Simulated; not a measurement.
# CaO (Fm-3m): Pb_Ca, q = +1, part 2 of 2

Wanted: the geometry of Pb_Ca at charge +1 in CaO (Fm-3m), and the states that it brings. We take a cell of 54 host atoms with 1 Ca taken out and 1 Pb put in.

Plane-wave PAW DFT, r2SCAN; relaxation and single points of a defect supercell at fixed charge in a uniform background.

So far: The starting structure; Relaxation, r2SCAN.

### Step 2. Relaxation, r2SCAN (continued)

Level of this step: plane-wave PAW DFT, r2SCAN; relaxation of all atoms of a defect supercell at fixed charge in a uniform background; PAW set soft_1.

The steps of the relaxation:

| step | energy less that of the first step (eV) | largest force component (eV/Å) |
| --- | --- | --- |
| 1 | 0.0000 | 0.9660 |
| 2 | 0.3306 | 1.1685 |
| 3 | -0.7259 | 0.0258 |
| 4 | -0.7266 | 0.0034 |

Relaxation step 2 was tried and not accepted.

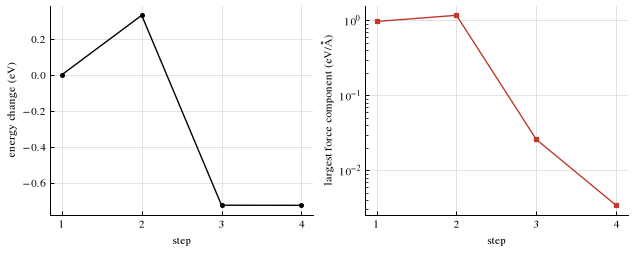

Energy and largest force along the relaxation.

The atoms that moved most (Å, from the sites as typed, ahead of the random displacement, the mean shift of all atoms taken out):

| atom | dx | dy | dz | length |
| --- | --- | --- | --- | --- |
| Ca53 | 0.020 | 0.020 | 0.001 | 0.029 |
| Ca39 | 0.020 | 0.000 | 0.020 | 0.029 |
| Ca15 | 0.001 | 0.020 | 0.020 | 0.029 |
| Ca45 | -0.020 | -0.001 | -0.020 | 0.029 |
| Ca33 | 0.000 | -0.020 | -0.020 | 0.029 |
| Ca49 | -0.020 | -0.020 | 0.000 | 0.028 |
| Ca35 | 0.020 | 0.000 | -0.020 | 0.028 |
| Ca21 | 0.020 | -0.020 | 0.000 | 0.028 |

The largest force component ends at 0.0034 eV/Å, within the tolerance of 0.02 eV/Å. The energy fell by 0.73 eV, counted from the randomly displaced start.

Neighbours of Pb51 at the end:

| atom | distance (Å) |
| --- | --- |
| O34 | 2.408 |
| O46 | 2.408 |
| O50 | 2.408 |
| O44 | 2.408 |
| O28 | 2.408 |
| O32 | 2.408 |
| Ca47 | 3.419 |
| Ca35 | 3.419 |
| Ca21 | 3.419 |
| Ca13 | 3.419 |
| Ca9 | 3.419 |
| Ca37 | 3.419 |
| Ca33 | 3.419 |
| Ca45 | 3.419 |
| Ca39 | 3.419 |
| Ca53 | 3.419 |

### Step 3. Single point on the relaxed structure

The relaxed structure is kept and the sampling changed to a 2×2×2 shifted mesh. This run also reports how far each state near the gap is spread, and the spin density at the nuclei.

The sampling is now a 2×2×2 shifted mesh.

Contents of qp1_M1.point/input.yaml:

```yaml
crystal:
  checkpoint: "../qp1_M1.relax.run"
  host: checkpoint
total_charge: 1
basis:
  ecutwfc: 500
  xc_grid: 2
hamiltonian:
  xc: r2scan
  pseudopotentials: { kind: paw, paw: { folder: soft_1 } }
kpoints:
  mp_grid: { grid: [2, 2, 2], shift: [0.5, 0.5, 0.5] }
magnetization:
  spin_polarized: true
  initial_magnetization: 1
  spin_locking: { lock_magnetization: hard }
scf:
  occupations: { method: fermi_dirac, width: 0.01 }
  max_iter: 60
output:
  forces: true
  eigenvalues: true
  charged_corrections:
    epsilon: 3.85
    static_epsilon: 16.67
    defect_position: [0.666667, 0.666667, 0.333333]
  eigenstates: { localisation: true }
  populations: true
  efg: {}
checkpoint:
  read: "../qp1_M1.relax.run"
  write: "../qp1_M1.point.run"
  compress: false
  write_wavefunctions: false
  write_every: 100000
```

Launch:

```sh
$ dft run input.yaml --threads 4 --pin off --max-ram 7536MiB --backend cpu --events-out ev --progress --plain --runs-dir out
```

Numbers of over 12 decimals in the logs are rounded to 6 here.

What it wrote:

```text
[...]
crystal.checkpoint: the structure is that of <dir>, a `relax` run, at its step 4: its result, under r2scan at a charge of 1 e; 54 atoms read, 0 with a starting moment; crystal.structure_sha256 for this input is
Pb: output.efg is read without spin–orbit coupling, which moves field gradients at and beside such atoms by some per cent and up to a factor of two; PAW files take it under magnetization.noncollinear and magnetization.spin_orbit
[...]
Crystal: 54 atoms, lattice volume = 744.345 Å³
Basis set: ecut = 500 eV, 18883 PW (Γ), exchange–correlation on 150×150×150 points (8 copies of the dense FFT grid, shifted against one another)
Bands: 272, of which v1, the nominal top of the filled ones, is band 218 counted from 1 (217 counted from 0)
Symmetry: 1 space group operations
[...]
k-points: 4 of 8 (time reversal used)
[...]
Stability of the state it starts from, as read at its close in the collinear treatment: not read, because the mixer in use, unlike msr1, does not test its closes by its own steps (another_mixer); its run was given moments
Starting moments: Σ|m| = 1 μB on 54 of 54 sites; this step starts from the density that it was given
[...]
SCF iter   8: F=-74746.058777 eV  HF=-74746.058777 eV  |F-HF|=3.22e-9  |Δ(HF+E_count)|=   3.35e-9  Δρ=6.82e-7 (↑6.82e-7 ↓6.74e-7)  dr2=8.24e-9  dr2_τ=2.13e-10  dr2_m=3.32e-10  M=1.000 μB ∫|m|=1.263 μB  ethr=1.33e-11  ⟨swp⟩=3.0  Hψ=4588  notcnv=0
SCF 1 converged in 8 iterations: F = -74746.058777 eV  dr2 = 8.24e-9
[...]
this state was not tested for a lower state beside it, because the mixer in use, unlike msr1, does not test its closes by its own steps (another_mixer; see scf.mixing.algorithm and scf.lower_state_search)
SCF converged after 8 iterations
Magnetization: 1.0000 μB (218.0000 up, 217.0000 down)
Absolute magnetization: 1.1886 μB (∫|ρ↑−ρ↓|, with the PAW one-centre terms)
[...]
Per-site moments (μB) at R_I (Å): [(0.00331681, 0.982784), (0.00170966, 0.980965), (-5.155979201027899e-5, 0.989665), [... 51 left out ...]
Free energy (F): -74746.058777 eV
[...]
Internal energy: -74746.058777 eV  (E = F + TS)
E sigma→0 (E₀):  -74746.058777 eV
Fermi energy:    9.008560 (↑ 10.451154, ↓ 8.402722) eV
[...]
--- Forces (eV/Å), atoms counted from 1 ---
  atom   1  Ca     0.00826150     0.01026672     0.00486567
  atom   2  O     -0.00499856    -0.00458166     0.00225511
  [... 25 atoms left out ...]
  atom  28  O      0.00380742     0.00817959    -0.01937532
  [... 3 atoms left out ...]
  atom  32  O      0.00754726    -0.02107216     0.00880566
  atom  33  Ca     0.00040484     0.00326392     0.00324016
  atom  34  O      0.02115201    -0.00888643    -0.00451420
  atom  35  Ca    -0.00611948    -0.00062258     0.00809083
  [... 8 atoms left out ...]
  atom  44  O     -0.02114007     0.00816477     0.00538181
  [... 1 atom left out ...]
  atom  46  O     -0.00839522     0.02167404    -0.00690899
  atom  47  Ca    -0.00133070    -0.00663608     0.00758949
  [... 2 atoms left out ...]
  atom  50  O     -0.00419827    -0.00822596     0.02162870
  atom  51  Pb    -0.00069512    -0.00014957     0.00061268
  [... 3 atoms left out ...]
  max |Σ_I F_I| component: 6.14e-2 eV/Å
--- PAW observables at the nuclei: V_zz in 10²¹ V/m², potentials from the cell's mean, atoms counted from 1 ---
  [... 54 lines on atoms farther from the defect left out ...]
  atom  28  O  V_zz =    +5.239051   η = 0.0005   by run symmetry: allowed
            electrostatic potential = -624.591564 V   contact ρ = 2156.296344 e/Å³   contact ρ_s (e/Å³): all electrons +0.514726, valence +0.714700
  [... 6 lines on atoms farther from the defect left out ...]
  atom  32  O  V_zz =    +5.240200   η = 0.0007   by run symmetry: allowed
[...]
atom  33  Ca V_zz =    -0.519113   η = 0.2770   by run symmetry: allowed
[...]
atom  34  O  V_zz =    +5.242433   η = 0.0006   by run symmetry: allowed
[...]
atom  35  Ca V_zz =    -0.533477   η = 0.2414   by run symmetry: allowed
[...]
atom  44  O  V_zz =    +5.239627   η = 0.0007   by run symmetry: allowed
[...]
atom  46  O  V_zz =    +5.243283   η = 0.0007   by run symmetry: allowed
[...]
atom  47  Ca V_zz =    -0.542488   η = 0.2366   by run symmetry: allowed
[...]
atom  50  O  V_zz =    +5.237932   η = 0.0008   by run symmetry: allowed
[...]
atom  51  Pb V_zz =    -0.033118   η = 0.6584   by run symmetry: allowed
[...]
--- Charged-cell corrections in eV (Makov–Payne, q = +1.000 e, ε = 3.850 of the electrons, 16.670 with the ions) ---
[...]
E_corr1          = +0.595995  (monopole, q²α_M/2εL)
  F Makov-Payne    = n/a  (the rows are of the electrons' constant alone; dft place-levels tells what screens the charge)
[...]
--- Band table (eV; the first three rows and the last of 8) ---
[...]
[... further k-points left out ...]
--- Löwdin populations: 54 sites ---
  site symbol       q [e]    m [muB]
     0     Ca      8.3300     0.0015
     1      O      7.3634     0.0018
  [... 25 atoms left out ...]
    27      O      7.1968     0.1249
  [... 3 atoms left out ...]
    31      O      7.1968     0.1248
    32     Ca      8.3275     0.0000
    33      O      7.1967     0.1249
    34     Ca      8.3274     0.0000
  [... 8 atoms left out ...]
    43      O      7.1968     0.1249
  [... 1 atom left out ...]
    45      O      7.1967     0.1248
    46     Ca      8.3275     0.0000
  [... 2 atoms left out ...]
    49      O      7.1968     0.1247
    50     Pb     13.0872     0.2160
  [... 3 atoms left out ...]
  spilling = 0.017273 (of n_electrons = 435.000000)
```

Run time: 4 min. Hardware: 4 threads of Arm Neoverse V1, shared host; peak memory 5.4 GiB; 15 min of CPU time.

In the SCF lines HF is the Harris–Foulkes energy and dr2 the Hartree energy of the density residual, in eV; the loop may stop once dr2 is under the threshold and the program's other checks hold. Hψ counts applications of the Hamiltonian.

Under r2SCAN at a 2×2×2 shifted mesh the largest force component on this structure is 0.02 eV/Å.

States next to the filling edge at the first k-point, on the run's own zero (eigenstates.tsv). The participation number counts the atoms that a state is spread over, of 54; bands count from 0.

| spin | band | energy (eV) | occupation | participation | largest share on | share |
| --- | --- | --- | --- | --- | --- | --- |
| down | 211 | 7.265 | 1.00 | 19.0 | O16 | 0.08 |
| down | 212 | 7.265 | 1.00 | 20.0 | O52 | 0.09 |
| down | 213 | 7.265 | 1.00 | 20.2 | O26 | 0.09 |
| down | 214 | 7.383 | 1.00 | 24.3 | O8 | 0.06 |
| down | 215 | 7.535 | 1.00 | 25.8 | O26 | 0.05 |
| down | 216 | 7.535 | 1.00 | 25.8 | O52 | 0.05 |
| down | 217 | 9.264 | 0.00 | 8.0 | Pb51 | 0.24 |
| down | 218 | 12.394 | 0.00 | 45.2 | Ca5 | 0.03 |
| down | 219 | 12.410 | 0.00 | 44.8 | Ca37 | 0.03 |
| down | 220 | 12.410 | 0.00 | 44.8 | Ca3 | 0.03 |
| down | 221 | 12.855 | 0.00 | 43.4 | Ca1 | 0.03 |
| up | 212 | 7.257 | 1.00 | 19.5 | O26 | 0.09 |
| up | 213 | 7.258 | 1.00 | 18.7 | O30 | 0.08 |
| up | 214 | 7.370 | 1.00 | 23.4 | O8 | 0.06 |
| up | 215 | 7.520 | 1.00 | 24.3 | O26 | 0.06 |
| up | 216 | 7.520 | 1.00 | 24.3 | O52 | 0.06 |
| up | 217 | 8.692 | 1.00 | 8.0 | Pb51 | 0.23 |
| up | 218 | 12.386 | 0.00 | 45.5 | Ca5 | 0.03 |
| up | 219 | 12.407 | 0.00 | 44.9 | Ca37 | 0.03 |
| up | 220 | 12.407 | 0.00 | 44.9 | Ca7 | 0.03 |
| up | 221 | 12.837 | 0.00 | 43.5 | Ca1 | 0.03 |
| up | 222 | 12.874 | 0.00 | 43.1 | Ca7 | 0.04 |

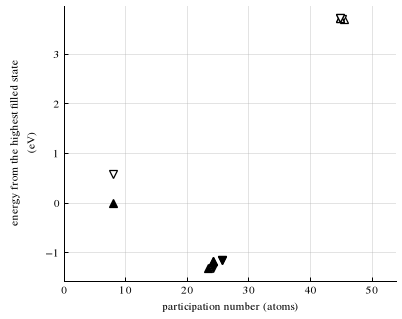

States next to the filling edge at the first k-point: energy against spread. Filled marks are occupied, open marks empty; triangles up and down are the spins.

Under r2SCAN at the first k-point of a 2×2×2 shifted mesh, the highest filled state is spin up, spread over 8 of 54 atoms, and the lowest empty one, 0.57 eV above it, is spin down, spread over 8 of 54 atoms.

Valence electrons by atom (Löwdin), nearest atoms first, with the excess over far atoms of the same element, which can also hold differences between inequivalent host sites (the log counts sites from 0):

| atom | distance from the centre (Å) | electrons | excess |
| --- | --- | --- | --- |
| Pb51 | 0.01 | 13.087 | - |
| O28 | 2.40 | 7.197 | -0.166 |
| O34 | 2.41 | 7.197 | -0.167 |
| O46 | 2.41 | 7.197 | -0.166 |
| O32 | 2.41 | 7.197 | -0.166 |
| O44 | 2.41 | 7.197 | -0.166 |
| O50 | 2.41 | 7.197 | -0.166 |
| Ca35 | 3.41 | 8.327 | -0.006 |

The largest moments in the atoms' spheres: Pb51 0.15, O28 0.12, O34 0.12, O44 0.12, O32 0.12, O46 0.12 μB.

Isotropic hyperfine couplings from the contact spin densities (Fermi contact term with core polarisation, no dipolar part), the largest:

| atom | isotope | distance from the centre (Å) | contact spin density (e/Å³) | A (MHz) |
| --- | --- | --- | --- | --- |
| Pb51 | 207Pb | 0.01 | 239 | 33649.1 |
| O28 | 17O | 2.40 | 0.515 | -46.2 |
| O34 | 17O | 2.41 | 0.515 | -46.2 |
| O44 | 17O | 2.41 | 0.514 | -46.2 |
| O32 | 17O | 2.41 | 0.514 | -46.2 |
| O46 | 17O | 2.41 | 0.514 | -46.2 |
| O50 | 17O | 2.41 | 0.514 | -46.2 |
| Ca23 | 43Ca | 4.81 | 0.0774 | -3.5 |
| Ca7 | 43Ca | 4.81 | 0.0774 | -3.5 |
| Ca19 | 43Ca | 4.81 | 0.0773 | -3.5 |

From the caveats of place-levels on the r2SCAN run of this state at a 2×2×2 shifted mesh, each cut to its opening words:

- charge +1 (1 μB): it parts from the run at its places by a charge that spreads by about 1.5 Å along one vector (1.4 Å or more is wide), by its potential at epsilon 3.85, taken [...]
- charge +1 (1 μB): its alignment with the host at atomic sites is doubtful: the cell is too small to show whether the defect's potential has decayed: take a larger one
- charge +1 (1 μB): flagged: stability check not made

### Step 4. Summary of results

| Item | Value |
| --- | --- |
| charge | +1 |
| total moment | 1.00 μB, locked in the input |
| energy gained in the first finished relaxation of this state as set up | 0.73 eV, from the randomly displaced start |
| largest displacement from the ideal sites | 0.03 Å |
| neighbours of Pb51 | O 2.41, O 2.41, O 2.41, O 2.41, O 2.41, O 2.41 Å |
| correction by place-levels, image charge and alignment (r2SCAN) | 0.35 eV |
| move of Pb51 off its site | 0.00 Å |
| highest filled state at the first k-point | spin up, spread over 8 of 54 atoms |
| lowest empty state at the first k-point | 0.57 eV above it, spin down, spread over 8 of 54 atoms |
| largest moment in an atom's sphere | 0.15 μB on Pb51 |
| largest contact hyperfine coupling | 33649 MHz (207Pb, Pb51) |

**Reading.** At charge +1 the cell relaxes by 0.73 eV from its start (a figure that depends in part on that start) in its first finished relaxation; after the last one (r2SCAN) atoms stand up to 0.03 Å from the ideal sites; at the first k-point the highest filled state is spread over 8 of 54 atoms and the lowest empty one lies 0.57 eV above it. place-levels (r2SCAN) holds charge +1 at 1 μB, and puts (+1/0) at 1.18 eV above the valence top, with a gap of 4.20 eV. The energy fell by 0.727 eV from the randomly displaced start; against the sites as typed, Ca53 ends farthest off, by 0.03 Å, once the mean shift is taken out. Against a neutral run at the same places, place-levels reads the difference in charge as wide (1.47 Å where it is widest against the cell, wide from 1.44 Å); the carrier so read can be that of either run. Limits: r2SCAN makes the gap too small and tends to spread out bound carriers; spin–orbit coupling, which can matter with heavy atoms, is left out.

[Logs are printed without paths, hosts, clocks, repeated set-up lines and the standing remarks that a program may print on its own settings, such as how far it seeks lower states.]

[Hosts, paths, dates, database ids (printed as entryN), source tags and the programs' standing remarks are cut or masked in the printed files.]

[A defect's name tells the site on which it was built; relaxed atoms can leave that site.]

[For some hosts the program warned that the k-mesh of the response run may be too coarse for force constants and the static dielectric constant; such warnings are not shown here.]
